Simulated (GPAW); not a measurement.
# Momentum dependence of losses in TlCl

TlCl (space group Pm3̄m, No. 221), with a = 3.834 Å. GPAW computed the loss function with PBE in the random-phase approximation, with local fields, on 9 × 9 × 9 k-points and with Lorentzian lines of 0.20 eV full width. Each curve belongs to one momentum that the fast electron hands over, and is widened by a Gaussian of 0.8 eV, much as a spectrometer would do.

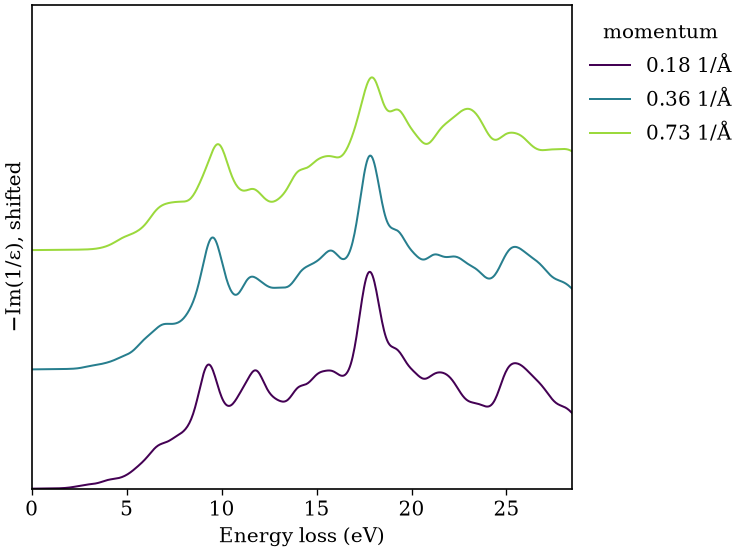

| momentum (1/Å) | highest point (eV) | its height |
| --- | --- | --- |
| 0.18 | 17.8 | 1.36 |
| 0.36 | 17.9 | 1.34 |
| 0.73 | 17.9 | 1.08 |

The highest point hardly moves, staying within 0.1 eV, while its height goes from 1.36 to 1.08. A lower peak shifts from 9.3 to 9.8 eV. The momentum points along a cube edge.

Small ripples in the curves can come from the mesh.

Wall times in the study that this comes from, which may hold more runs than are used here (GPAW, PBE, TlCl, 2 atoms, cutoff 500 eV), all on 1 thread of Arm Neoverse V2, shared host:

| run | k-mesh | local-field cutoff | wall time |
| --- | --- | --- | --- |
| SCF | 6×6×6 | – | 4.7 s |
| states at fixed density | 9×9×9 | – | 36 s |
| loss spectrum | 9×9×9 | 60 eV | 16 s |

Each time is that of one step. Some steps read the files of earlier runs, which need not all be listed here.
